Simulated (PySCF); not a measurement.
**CAM-B3LYP/def2-TZVPPD run of BCl (SMILES [B]Cl)**

What is the vertical ionisation energy of BCl at CAM-B3LYP/def2-TZVPPD? Input form: a Python script.

Program for the calculation: PySCF 2.14.0.

2 further runs of the same task are left out: 2 set aside as unsound or not needed.

### 1 The structure to begin with

The species is BCl (2 atoms), meant as a singlet with charge 0. SMILES: `[B]Cl`. Geometry: relaxed at PBE0-D4/def2-TZVP.

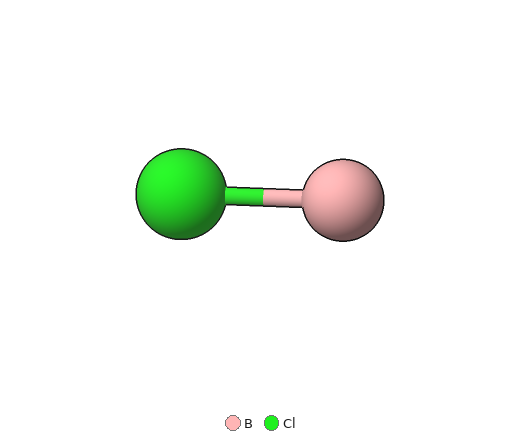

The structure, seen from a chosen angle (boron pink, chlorine green).

### 2 The energy at CAM-B3LYP/def2-TZVPPD

The input, input.py:

```python
from pyscf import gto, dft

system = gto.M(
    atom=[
    ('B', (-0.000000, -0.000000, -0.069660)),
    ('Cl', (0.000000, 0.000000, 1.648190)),
],
    max_memory=1860,
    basis='def2-tzvppd',
    verbose=4,
)

mf = dft.RKS(system)
mf.xc = 'cam-b3lyp'
mf.grids.level = 5
mf.conv_tol = 1e-10
mf.kernel()
if not mf.converged:
    mf = mf.newton().run(mf.mo_coeff, mf.mo_occ)

energy = mf.e_tot
print('E(%s) = %.9f' % ('CAM-B3LYP', energy))
```

Launch:

```console
$ OMP_NUM_THREADS=1 python input.py
```

What it wrote:

```text
PySCF version 2.14.0

[INPUT] num. atoms = 2
[INPUT] num. electrons = 22
[INPUT] charge = 0
[INPUT] spin (= nelec alpha-beta = 2S) = 0
[INPUT] symmetry False subgroup None
[INPUT] Mole.unit = angstrom
[INPUT] Symbol           X                Y                Z      unit          X                Y                Z       unit  Magmom
[INPUT]  1 B      0.000000000000   0.000000000000  -0.069660000000 AA    0.000000000000   0.000000000000  -0.131638321837 Bohr   0.0
[INPUT]  2 Cl     0.000000000000   0.000000000000   1.648190000000 AA    0.000000000000   0.000000000000   3.114627701247 Bohr   0.0

nuclear repulsion = 26.183929288471
number of shells = 30
number of NR pGTOs = 124
number of NR cGTOs = 88
basis = def2-tzvppd
ecp = {}

******** <class 'pyscf.dft.rks.RKS'> ********
method = RKS
initial guess = minao
damping factor = 0
level_shift factor = 0
DIIS = <class 'pyscf.scf.diis.CDIIS'>
diis_start_cycle = 1
diis_space = 8
diis_damp = 0
SCF conv_tol = 1e-10
SCF conv_tol_grad = None
SCF max_cycles = 50
direct_scf = True
direct_scf_tol = 1e-13
XC library pyscf.dft.libxc version 7.0.0
    S. Lehtola, C. Steigemann, M. J.T. Oliveira, and M. A.L. Marques.,  SoftwareX 7, 1–5 (2018)
XC functionals = cam-b3lyp
    T. Yanai, D. P. Tew, and N. C. Handy.,  Chem. Phys. Lett. 393, 51 (2004)
radial grids:
    Treutler-Ahlrichs [JCP 102, 346 (1995); DOI:10.1063/1.469408] (M4) radial grids

becke partition: Becke, JCP 88, 2547 (1988); DOI:10.1063/1.454033
pruning grids: <function nwchem_prune>
grids dens level: 5
symmetrized grids: False
atomic radii adjust function: <function treutler_atomic_radii_adjust>
small_rho_cutoff = 0
Set gradient conv threshold to 1e-05
Initial guess from minao.
tot grids = 86208
init E= -485.070016581012
  HOMO = -0.261022775030852  LUMO = -0.0453060710037813  gap/eV = 5.86995
cycle= 1 E= -484.980011689259  delta_E= 0.09  |g|= 0.216  |ddm|= 1.02
  HOMO = -0.355085226051209  LUMO = -0.052431014842508  gap/eV = 8.23564
cycle= 2 E= -484.979771237819  delta_E= 0.00024  |g|= 0.252  |ddm|= 0.387
  HOMO = -0.328098771506021  LUMO = -0.0304153047459459  gap/eV = 8.10038
cycle= 3 E= -484.996731365341  delta_E= -0.017  |g|= 0.0164  |ddm|= 0.186
  HOMO = -0.325474365322201  LUMO = -0.0275227489450717  gap/eV = 8.10768
cycle= 4 E= -484.996806148133  delta_E= -7.48e-05  |g|= 0.00448  |ddm|= 0.026
  HOMO = -0.326348445633812  LUMO = -0.0282521131678896  gap/eV = 8.11161
cycle= 5 E= -484.996819766088  delta_E= -1.36e-05  |g|= 0.00122  |ddm|= 0.0122
  HOMO = -0.326265991339877  LUMO = -0.0282240711762915  gap/eV = 8.11013
cycle= 6 E= -484.996820441002  delta_E= -6.75e-07  |g|= 0.000343  |ddm|= 0.0026
  HOMO = -0.32629346720017  LUMO = -0.0282774431873588  gap/eV = 8.10943
cycle= 7 E= -484.996820501282  delta_E= -6.03e-08  |g|= 5.91e-05  |ddm|= 0.000628
  HOMO = -0.326300896730135  LUMO = -0.0282792515625537  gap/eV = 8.10958
cycle= 8 E= -484.996820503208  delta_E= -1.93e-09  |g|= 9.83e-06  |ddm|= 0.000131
  HOMO = -0.326301298174148  LUMO = -0.0282793760124998  gap/eV = 8.10959
cycle= 9 E= -484.996820503256  delta_E= -4.73e-11  |g|= 1.04e-06  |ddm|= 2.41e-05
  HOMO = -0.326301214786064  LUMO = -0.0282792413423162  gap/eV = 8.10959
Extra cycle  E= -484.996820503255  delta_E= 9.09e-13  |g|= 5.07e-07  |ddm|= 3.32e-06
converged SCF energy = -484.996820503255
E(CAM-B3LYP) = -484.996820503
```

Wall time 8.4 s (1 thread of Arm Neoverse V1, shared host); peak memory 0.4 GiB.

### 3 The doublet cation, same level

The input, calc.py:

```python
from pyscf import gto, dft

system = gto.Mole()
system.atom = '''
B        0.000000       0.000000      -0.069660
Cl       0.000000       0.000000       1.648190
'''
system.max_memory = 1860
system.basis = 'def2-tzvppd'
system.charge = 1
system.verbose = 3
system.spin = 1
system.build()

myscf = dft.UKS(system, xc='cam-b3lyp')
myscf.conv_tol = 1e-10
myscf.grids.level = 5
myscf.kernel()
if not myscf.converged:
    myscf = myscf.newton().run(myscf.mo_coeff, myscf.mo_occ)

energy = myscf.e_tot
print(f'total energy: {energy:.8f} hartree')
```

Launch:

```console
$ OMP_NUM_THREADS=1 python calc.py
```

What it wrote:

```text
WARN: HOMO -0.261022775030852 >= LUMO -0.261022775030856

converged SCF energy = -484.625583889327  <S^2> = 0.7553635  2S+1 = 2.0053563
total energy: -484.62558389 hartree
```

Wall time 16 s (1 thread of Arm Neoverse V1, shared host); peak memory 0.41 GiB.

### 4 Results

At CAM-B3LYP/def2-TZVPPD:

| quantity | value |
| --- | --- |
| singlet BCl: total energy | -484.99682 Eh |
| singlet BCl: dipole moment | 1.59 D |
| singlet BCl: HOMO energy | -8.88 eV |
| singlet BCl: LUMO energy | -0.77 eV |
| singlet BCl: HOMO–LUMO gap | 8.11 eV |
| doublet cation: total energy | -484.62558 Eh |
| doublet cation: HOMO energy (highest over α and β) | -19.14 eV |
| doublet cation: LUMO energy (lowest over α and β) | -11.32 eV |
| doublet cation: ⟨S²⟩ | 0.755 |
| vertical ionisation energy (to the doublet cation) | 10.102 eV |

Removing an electron at fixed nuclei costs 10.10 eV (233 kcal/mol). The negative HOMO energy of the first species, 8.88 eV, lies 1.22 eV below that difference.
